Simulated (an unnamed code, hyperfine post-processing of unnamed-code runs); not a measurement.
# Reading the 23Na spectrum of NaMnF4

Calculated values: DFT, PBEsol+U, plane-wave PAW, default files (PAW set soft_2), collinear spin, scalar-relativistic (unnamed code), contact and point-dipole shifts scaled to 340 K with Θ = 0 K (a pure Curie law); spin-only moments, above the ordering temperature.

```xyz
12
Lattice="5.7360 0.0000 0.0000 0.0000 4.8920 0.0000 -1.7829 0.0000 5.4645" Properties=species:S:1:pos:R:3 pbc="T T T"
Mn    0.0000    0.0000    0.0000
Mn   -0.8915    2.4460    2.7322
Na    1.9765    0.0000    2.7322
Na    2.8680    2.4460    0.0000
F     1.5420    4.1289    0.6240
F     3.3026    1.6829    2.1082
F     2.4111    0.7631    4.8405
F     0.6505    3.2091    3.3563
F     4.7163    3.5950    0.8943
F     0.1283    1.1490    1.8380
F    -0.7632    1.2970    4.5702
F     3.8248    3.7430    3.6265
```

23Na MAS at 11.7 T (131.8 MHz), 20 kHz, 340 K; contact and dipolar shift alone, no orbital or quadrupolar part; lines under 1.5 % of the strongest are left out. Lines of the NMR spectrum (strongest = 100):

```tsv
position (ppm)	intensity
-89.8	2.3
61.9	9.1
213.6	42
365.3	100
517.0	79
668.7	51
820.4	14
972.1	37
1123.8	42
1275.5	12
1427.2	34
1578.9	29
1730.6	24
1882.2	13
2033.9	5.5
2185.6	1.9
```

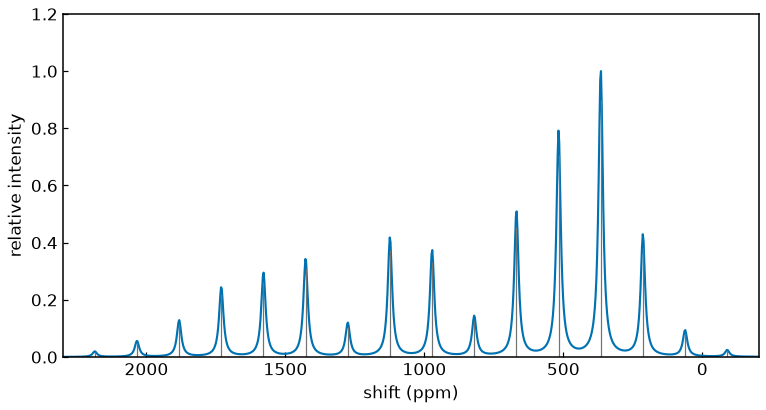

The NMR spectrum, broadened with Lorentzians of width 19 ppm; bars mark the lines.

Q: Find the isotropic shifts among the lines and assign them to the Na sites.

Sidebands are spaced by 152 ppm (the spinning rate over the resonance of 131.8 MHz). An isotropic line need not be the tallest: it is the area-weighted centre of its own family of sidebands, and the one that stays put when the rate is changed. Isotropic shifts: 820 ppm for atom 3 and the 1 atom equivalent to it (6 Mn through links of 96° (2), 110° (2), 126° (2) and 136° (2)), reduced anisotropy 1175 ppm.

Cost of the run (unnamed code, SCF and fields at the nuclei, PBEsol+U, spin-polarised, NaMnF4, 12 atoms, k-mesh 4×4×4, cutoff 420 eV): 15 s of wall time on 4 threads of Arm Neoverse V2, shared host.

[Logs are printed without paths, hosts, clocks, repeated set-up lines and the standing remarks that a program may print on its own settings, such as how far it seeks lower states.]

[Hosts, paths, dates, database ids (printed as entryN), source tags and the programs' standing remarks are cut or masked in the printed files.]
